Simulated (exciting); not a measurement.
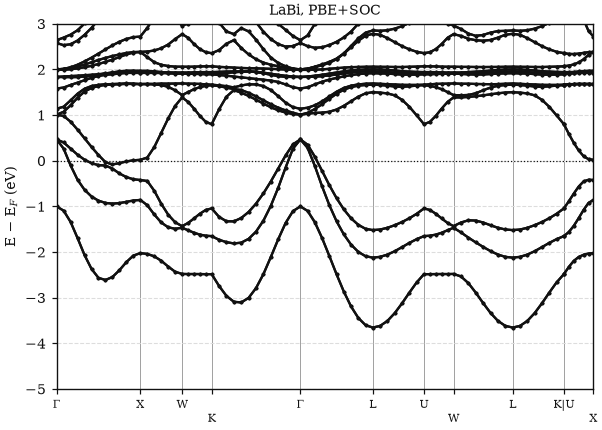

Band structure. Energies are counted from the Fermi level.

Question: What lattice type does the k path imply?

Answer: A face-centred cubic lattice: the path Γ–X–W–K–Γ–L–U–W–L–K|U–X runs through the special points of its Brillouin zone.

System: rocksalt LaBi, space group Fm-3m (No. 225), 2 atoms in the primitive cell.

```cif
data_structure
_symmetry_space_group_name_H-M 'P 1'
_symmetry_Int_Tables_number 1
_cell_length_a 4.6422
_cell_length_b 4.6422
_cell_length_c 4.6422
_cell_angle_alpha 60.000
_cell_angle_beta 60.000
_cell_angle_gamma 60.000
_cell_volume 70.74
loop_
_atom_site_label
_atom_site_type_symbol
_atom_site_fract_x
_atom_site_fract_y
_atom_site_fract_z
_atom_site_occupancy
Bi1 Bi 0.50000 0.50000 0.50000 1
La1 La 0.00000 0.00000 0.00000 1
```

Level of theory: PBE, all-electron LAPW+lo, shipped species files, valence relativity iora*, spin-orbit coupling, no magnetisation, 5×5×5 k mesh, Fermi-Dirac smearing of 0.05 eV; code exciting sodium.

Question: Does this material conduct, going by its bands?

Answer: A metal: bands cross the Fermi level along this path.

Question: By band count a gap could open at this filling. What closes it?

Answer: The last band that the electron count would fill rises to 0.47 eV above the Fermi level at Γ, leaving holes there, and the next band dips to 0.08 eV below it between Γ and X, holding electrons: an overlap of 0.55 eV.

Question: Which levels at Γ lie nearest to the Fermi level?

Answer: At Γ the nearest levels lie 1.00 eV below and 0.47 eV above the Fermi level.

The k mesh is thin for a metal, so its Fermi level is uncertain by some hundredths of an eV. Bands are joined in order of energy, so crossings between the computed points show as kinks or gaps.

Time and hardware: the PBE band structure with spin-orbit coupling behind this (2 atoms in its input) took 4.8 min on one thread of Arm Neoverse V1. The command was `OMP_NUM_THREADS=1 exciting_smp`. The host was shared, so the time is rough.
